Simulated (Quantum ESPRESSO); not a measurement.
# The band structure of SnO₂

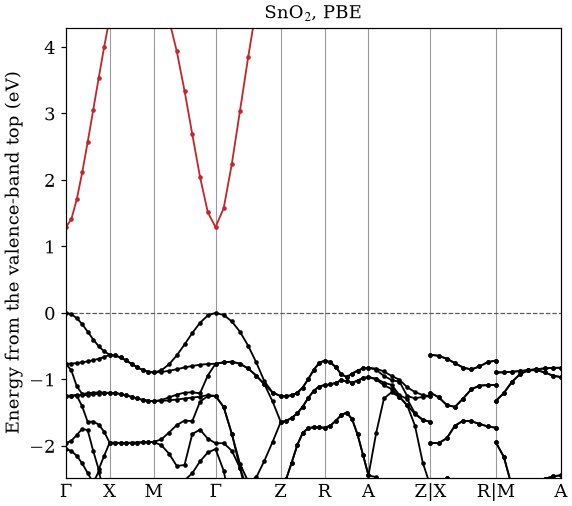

Cassiterite (SnO₂), tetragonal, space group P4₂/mnm (No. 136), a = 4.738 Å and c = 3.187 Å. The bands below were taken from a PBE calculation by Quantum ESPRESSO (a plane-wave cutoff of 1143 eV). Dots are the computed points. Zero is the top of the valence band.

Both band edges lie at Γ on this path. The gap is 1.29 eV and direct on this path, to within 0.01 eV. PBE as a rule gives too small a gap, so the measured one is probably larger. No spin–orbit coupling is included, which for Sn changes the bands noticeably.

| point | highest filled (eV) | lowest empty (eV) | difference (eV) |
| --- | --- | --- | --- |
| Γ | 0.00 | 1.29 | 1.29 |
| X | −0.63 | 4.44 | 5.07 |
| M | −0.90 | 4.83 | 5.72 |
| Z | −1.25 | 6.22 | 7.47 |
| R | −0.72 | 6.48 | 7.20 |
| A | −0.83 | 4.93 | 5.76 |

Some of these levels lie outside the frame of the plot.

Measured cost of this study's runs, whether or not they are used above (Quantum ESPRESSO's pw.x, PBE, SnO2, 6 atoms, cutoff 84 Ry), all on 4 MPI ranks of Arm Neoverse V1, shared host:

| run | k-mesh | wall time |
| --- | --- | --- |
| SCF | 4×4×6 | 36 s |
| bands at fixed density | – | 21 s |

Each time is that of one step. Some steps read the files of earlier runs, which need not all be listed here.

[This study's Quantum ESPRESSO runs used version 7.5.]
